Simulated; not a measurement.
# CH9GeNSi: single points with varied inputs, part 2 of 2

Gaussian basis; the settings change from run to run. The steps go on from the part before.

**7. wB97/def2-SVPD**

This run has atoms shaken by 0.15 Å, high accuracy.

in.yaml reads:

```yaml
crystal:
  periodic: [false, false, false]
  atoms:
    - {symbol: C, position_ang: [-1.116654, 1.171655, -0.270748]}
    - {symbol: Si, position_ang: [-0.419333, -0.196478, -0.162549]}
    - {symbol: N, position_ang: [-0.065786, -0.760066, -1.736266]}
    - {symbol: Ge, position_ang: [1.236028, -0.353887, 1.497546]}
    - {symbol: H, position_ang: [-2.142027, 1.085186, -0.935503]}
    - {symbol: H, position_ang: [-1.717271, 1.549642, 0.710637]}
    - {symbol: H, position_ang: [-0.600508, 2.193093, -0.508239]}
    - {symbol: H, position_ang: [-1.356768, -1.499718, 0.432455]}
    - {symbol: H, position_ang: [0.293814, -2.037994, -1.809444]}
    - {symbol: H, position_ang: [0.356133, -0.677410, -2.391529]}
    - {symbol: H, position_ang: [1.807814, -1.665088, 1.726548]}
    - {symbol: H, position_ang: [2.330295, 0.403674, 0.891167]}
    - {symbol: H, position_ang: [1.006061, -0.082881, 2.812817]}
basis:
  gaussian: {orbitals: def2-SVPD}
hamiltonian: {xc: {name: wB97}}
accuracy: high
output: {forces: true}
```

Command:

```
dft run in.yaml --threads 4 --pin off --events-out ev --progress --plain --max-ram 10444MiB
```

What it wrote, shortened:

```text
Functional definition: wB97
  name "wB97"
  cite "Chai & Head-Gordon, J. Chem. Phys. 128, 084106 (2008) doi:10.1063/1.2834918"
  cite "Becke, J. Chem. Phys. 107, 8554 (1997) doi:10.1063/1.475007"
[...]
  # The coefficients of nought are those of the uniform gas.
[...]
      + integral(e_c_pw_opposite_spin*poly(b97_u_opposite, 1, cos1, cos2, cos3, cos4))
3513 factors; integrals over basis functions are off by at most 4.6e-9 eV
961 factors; integrals over basis functions are off by at most 2.2e-9 eV
[...]
mean field -67055.46468884 eV, -2464.2428754884 hartree, gradient 4.3e-8 eV, S^2 0.000000; 0 other end points of the search recorded, 0 dependent functions left out
[...]
reference -67055.46468720 eV, -2464.2428754281 hartree; 34, 34 occupied and 140, 140 virtual orbitals, 3513 factors
Total energy: -67055.46468720 eV, -2464.2428754281 hartree
[...]
Atom 3 at     1.236028    -0.353887     1.497546 Å, force    -0.074685    -0.317248    -3.711781 eV/Å
Atom 4 at    -2.142027     1.085186    -0.935503 Å, force     2.764218     0.273563     1.004672 eV/Å
Atom 5 at    -1.717271     1.549642     0.710637 Å, force     1.666892    -1.242904    -1.662885 eV/Å
Atom 6 at    -0.600508     2.193093    -0.508239 Å, force    -0.580336    -2.010242    -0.096345 eV/Å
Atom 7 at    -1.356768    -1.499718     0.432455 Å, force     0.803640     1.960224    -0.874875 eV/Å
Atom 8 at     0.293814    -2.037994    -1.809444 Å, force    -2.002377     4.893034     1.189356 eV/Å
Atom 9 at     0.356133    -0.677410    -2.391529 Å, force    12.565304     4.765114   -19.597696 eV/Å
Atom 10 at     1.807814    -1.665088     1.726548 Å, force     0.609532    -2.020871    -0.270869 eV/Å
Atom 11 at     2.330295     0.403674     0.891167 Å, force     1.437571     1.092877    -0.229639 eV/Å
Atom 12 at     1.006061    -0.082881     2.812817 Å, force    -1.071529     1.612588     4.074657 eV/Å
Dipole moment:    -0.084291     0.301118    -0.246168 e Å
```

Run time: 22 s. Hardware: 4 threads of AMD EPYC 7B13, shared host; peak memory 1.4 GiB.

Largest force 23.763 eV/Å, dipole 1.91 D.

**8. wB97X/cc-pVTZ**

This run has multiplicity 3, restricted open-shell orbitals, atoms shaken by 0.08 Å, relativity set to none, the search for lower states set to off.

in.yaml reads:

```yaml
crystal:
  periodic: [false, false, false]
  atoms:
    - {symbol: C, position_ang: [-1.148588, 1.397467, -0.300552]}
    - {symbol: Si, position_ang: [-0.480034, -0.348014, -0.234728]}
    - {symbol: N, position_ang: [-0.057116, -0.948469, -1.669934]}
    - {symbol: Ge, position_ang: [1.334630, -0.271302, 1.319519]}
    - {symbol: H, position_ang: [-2.161439, 1.327549, -0.838485]}
    - {symbol: H, position_ang: [-1.629855, 1.513473, 0.651834]}
    - {symbol: H, position_ang: [-0.555946, 1.899563, -0.678324]}
    - {symbol: H, position_ang: [-1.585702, -1.388765, 0.296860]}
    - {symbol: H, position_ang: [0.134106, -1.944104, -1.882202]}
    - {symbol: H, position_ang: [0.637547, -0.286134, -2.142948]}
    - {symbol: H, position_ang: [1.982339, -1.606467, 1.634832]}
    - {symbol: H, position_ang: [2.634404, 0.694471, 1.028411]}
    - {symbol: H, position_ang: [0.777391, 0.039760, 2.875298]}
basis:
  gaussian: {orbitals: cc-pVTZ}
magnetization: {spin_polarized: false, initial_magnetization: 2}
hamiltonian: {xc: {name: wB97X}, pseudopotentials: {relativity: none}}
scf: {lower_state_search: off}
```

Same command.

What it wrote, shortened:

```text
Functional definition: wB97X
  name "wB97X"
  cite "Chai & Head-Gordon, J. Chem. Phys. 128, 084106 (2008) doi:10.1063/1.2834918"
  cite "Becke, J. Chem. Phys. 107, 8554 (1997) doi:10.1063/1.475007"
[...]
  # The coefficients of nought are those of the uniform gas.
[...]
      + exact_x_lr(omega)
[...]
      + integral(e_c_pw_opposite_spin*poly(b97_u_opposite, 1, cos1, cos2, cos3, cos4))
[...]
1570 factors; their error is unknown
378 factors; integrals over basis functions are off by at most 1.0e-5 eV
[...]
mean field -67065.36327022 eV, -2464.6066416447 hartree, gradient 4.7e-6 eV, S^2 2.000000; 0 other end points of the search recorded, 0 dependent functions left out
reference -67065.36323735 eV, -2464.6066404369 hartree; 35, 33 occupied and 228, 230 virtual orbitals, 1570 factors
Total energy: -67065.36323735 eV, -2464.6066404369 hartree
Checks for a lower state left out: stability, starts, cluster_reference, orbital_swaps, neighbouring_geometries, increment
```

It took 13 s on 4 threads of AMD EPYC 7B13, shared host; peak memory 1.1 GiB.

**9. B3LYP5/def2-TZVPP**

in.yaml reads:

```yaml
crystal:
  periodic: [false, false, false]
  atoms:
    - {symbol: C, position_ang: [-1.237426, 1.303147, -0.247363]}
    - {symbol: Si, position_ang: [-0.477558, -0.399455, -0.150709]}
    - {symbol: N, position_ang: [-0.026275, -0.911182, -1.737928]}
    - {symbol: Ge, position_ang: [1.329088, -0.348635, 1.420253]}
    - {symbol: H, position_ang: [-2.100074, 1.298674, -0.917679]}
    - {symbol: H, position_ang: [-1.564139, 1.637816, 0.740249]}
    - {symbol: H, position_ang: [-0.515257, 2.032970, -0.622946]}
    - {symbol: H, position_ang: [-1.466043, -1.401243, 0.338447]}
    - {symbol: H, position_ang: [0.140765, -1.891801, -1.901235]}
    - {symbol: H, position_ang: [0.626754, -0.354830, -2.268044]}
    - {symbol: H, position_ang: [1.999925, -1.729638, 1.564635]}
    - {symbol: H, position_ang: [2.428121, 0.637010, 0.967557]}
    - {symbol: H, position_ang: [0.882520, 0.092367, 2.829562]}
basis:
  gaussian: {orbitals: def2-TZVPP}
hamiltonian: {xc: {name: B3LYP5}}
output: {forces: true}
```

The command is unchanged.

What it wrote, shortened:

```text
Functional definition: B3LYP5
  name "B3LYP5"
  cite "Stephens, Devlin, Chabalowski & Frisch, J. Phys. Chem. 98, 11623 (1994) doi:10.1021/j100096a001"
  cite "Becke, Phys. Rev. A 38, 3098 (1988) doi:10.1103/PhysRevA.38.3098"
  cite "Lee, Yang & Parr, Phys. Rev. B 37, 785 (1988) doi:10.1103/PhysRevB.37.785"
  cite "Vosko, Wilk & Nusair, Can. J. Phys. 58, 1200 (1980) doi:10.1139/p80-159"
[...]
1546 factors; their error is unknown
[...]
mean field -67067.17234291 eV, -2464.6731238397 hartree, gradient 2.0e-5 eV, S^2 0.000000; 0 other end points of the search recorded, 0 dependent functions left out
[...]
reference -67067.17264635 eV, -2464.6731349909 hartree; 34, 34 occupied and 244, 244 virtual orbitals, 1546 factors
Total energy: -67067.17264635 eV, -2464.6731349909 hartree
Atom 0 at    -1.237426     1.303147    -0.247363 Å, force    -0.072234     0.121445    -0.007920 eV/Å
[...]
Atom 3 at     1.329088    -0.348635     1.420253 Å, force     0.075890    -0.009708     0.072573 eV/Å
Atom 4 at    -2.100074     1.298674    -0.917679 Å, force     0.024847     0.028007     0.029006 eV/Å
Atom 5 at    -1.564139     1.637816     0.740249 Å, force    -0.001771     0.010168    -0.046284 eV/Å
Atom 6 at    -0.515257     2.032970    -0.622946 Å, force    -0.043857    -0.005295     0.009601 eV/Å
Atom 7 at    -1.466043    -1.401243     0.338447 Å, force     0.042576     0.048085    -0.029196 eV/Å
Atom 8 at     0.140765    -1.891801    -1.901235 Å, force     0.011735    -0.023444    -0.042857 eV/Å
Atom 9 at     0.626754    -0.354830    -2.268044 Å, force     0.015742    -0.008673    -0.048715 eV/Å
Atom 10 at     1.999925    -1.729638     1.564635 Å, force     0.023462    -0.020279     0.013962 eV/Å
Atom 11 at     2.428121     0.637010     0.967557 Å, force     0.031396     0.014592     0.005491 eV/Å
Atom 12 at     0.882520     0.092367     2.829562 Å, force     0.008297     0.005589     0.034736 eV/Å
Dipole moment:    -0.004145     0.026291    -0.272778 e Å
```

Wall time 5.5 s (4 threads of AMD EPYC 7B13, shared host); peak memory 0.91 GiB.

Largest force 0.214 eV/Å, dipole 1.32 D.

**10. LC-wPBE/6-31G***

Set apart from the defaults: atoms shaken by 0.08 Å, density fitting with def2-universal-jkfit.

in.yaml reads:

```yaml
crystal:
  periodic: [false, false, false]
  atoms:
    - {symbol: C, position_ang: [-1.229484, 1.324479, -0.269257]}
    - {symbol: Si, position_ang: [-0.507509, -0.603913, -0.105083]}
    - {symbol: N, position_ang: [-0.083433, -0.840147, -1.788214]}
    - {symbol: Ge, position_ang: [1.371888, -0.417388, 1.529997]}
    - {symbol: H, position_ang: [-2.211470, 1.329598, -0.934207]}
    - {symbol: H, position_ang: [-1.444994, 1.712312, 0.744531]}
    - {symbol: H, position_ang: [-0.476318, 2.124870, -0.553103]}
    - {symbol: H, position_ang: [-1.419418, -1.374430, 0.382745]}
    - {symbol: H, position_ang: [0.012983, -1.845386, -1.956769]}
    - {symbol: H, position_ang: [0.689988, -0.242320, -2.256646]}
    - {symbol: H, position_ang: [2.014057, -1.663701, 1.480455]}
    - {symbol: H, position_ang: [2.359708, 0.622922, 0.882774]}
    - {symbol: H, position_ang: [0.882923, 0.063015, 2.841881]}
basis:
  gaussian: {orbitals: "6-31G*", fitting: {mean_field: def2-universal-jkfit}}
hamiltonian: {xc: {name: LC-wPBE}}
```

The command is unchanged.

What it wrote, shortened:

```text
Functional definition: LC-wPBE
  name "LC-wPBE"
  cite "Vydrov & Scuseria, J. Chem. Phys. 125, 234109 (2006) doi:10.1063/1.2409292"
  cite "Heyd & Scuseria, J. Chem. Phys. 120, 7274 (2004) doi:10.1063/1.1668634"
  cite "Ernzerhof & Perdew, J. Chem. Phys. 109, 3313 (1998) doi:10.1063/1.476928"
  cite "Perdew, Burke & Ernzerhof, Phys. Rev. Lett. 77, 3865 (1996) doi:10.1103/PhysRevLett.77.3865"
  parent pbe
[...]
708 factors; integrals over basis functions are off by at most 8.5e-2 eV
708 factors; integrals over basis functions are off by at most 1.4e-6 eV
[...]
mean field -67049.25244814 eV, -2464.0145798535 hartree, gradient 3.0e-5 eV, S^2 0.000000; 0 other end points of the search recorded, 0 dependent functions left out
reference -67049.25244815 eV, -2464.0145798538 hartree; 34, 34 occupied and 68, 68 virtual orbitals, 708 factors
Total energy: -67049.25244815 eV, -2464.0145798538 hartree
```

Run time: 1.1 s. Hardware: 4 threads of AMD EPYC 7B13, shared host.

**11. All runs side by side**

```csv
level,charge,multiplicity,geometry,functions,energy (eV),time
RPA/def2-TZVP,0,1,relaxed,201,-67034.083,5.5 s
PBE0/def2-SVPD,0,1,relaxed,174,-67045.767,3.3 s
wB97X/cc-pVTZ,0,1,relaxed,263,-67073.548,10 s
wB97/6-31G,0,3,relaxed,78,-67055.332,5.5 s
r2SCAN50/aug-cc-pVTZ,-1,2,relaxed,408,-67068.911,2.5 min
wB97/def2-SVPD,0,1,shaken,174,-67055.465,22 s
wB97X/cc-pVTZ,0,3,shaken,263,-67065.363,13 s
B3LYP5/def2-TZVPP,0,1,relaxed,278,-67067.173,5.5 s
LC-wPBE/6-31G*,0,1,shaken,102,-67049.252,1.1 s
```

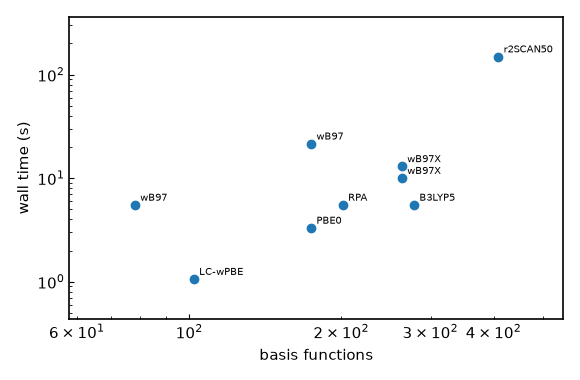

Wall time against the number of basis functions (shared host).

**12. Results**

The summary covers parts 1 to 2.

```
                                         quantity                          value
                                             runs                              9
                                         quickest          LC-wPBE/6-31G*, 1.1 s
                                          slowest  r2SCAN50/aug-cc-pVTZ, 2.5 min
spread of total energies, same state and geometry                        39.5 eV
                  dipole, same state and geometry                 1.27 to 1.32 D
```

Run time spans a factor of 141, from LC-wPBE/6-31G* to r2SCAN50/aug-cc-pVTZ. The jobs differ in tasks and options as well as level. Total energies at one charge and spin differ by 39 eV between levels, so only differences within one level mean anything. At the PBE0-D4/def2-TZVP geometry and in the same state, the sound runs without point charges leave forces up to 0.24 eV/Å (wB97X/cc-pVTZ), against 23.8 eV/Å where the atoms were moved.
